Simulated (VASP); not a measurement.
# How KCl expands on heating

Sylvite (KCl, space group Fm3̄m, No. 225), with a = 6.250 Å. Computed with PBEsol phonons from VASP in the quasi-harmonic approximation.

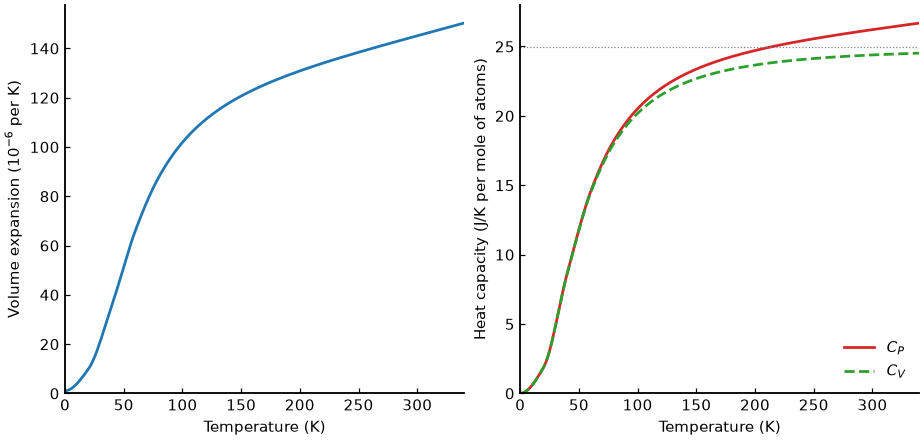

At 300 K the volume grows by 145.1 × 10⁻⁶ per kelvin, which is 48.4 × 10⁻⁶ for a length. At 340 K the heat capacity at constant pressure exceeds that at constant volume by 2.2 J/K per mole of atoms. These are quasi-harmonic values: phonons at several volumes, no other anharmonic effects.

Wall times in the study that this comes from, which may hold more runs than are used here (VASP, PBEsol, KCl, cutoff 400 eV), all on 12 MPI ranks of Intel Xeon 6975P-C (Granite Rapids), shared host:

| run | atoms | k-mesh | supercell | runs | wall time |
| --- | --- | --- | --- | --- | --- |
| cell relaxation | 2 | 9×9×9 | – | 8 | 3.2 to 8.2 s each |
| finite displacements | 54 in the unit cell | 2×2×2 | 3×3×3 | 6 | 20 to 27 min each |
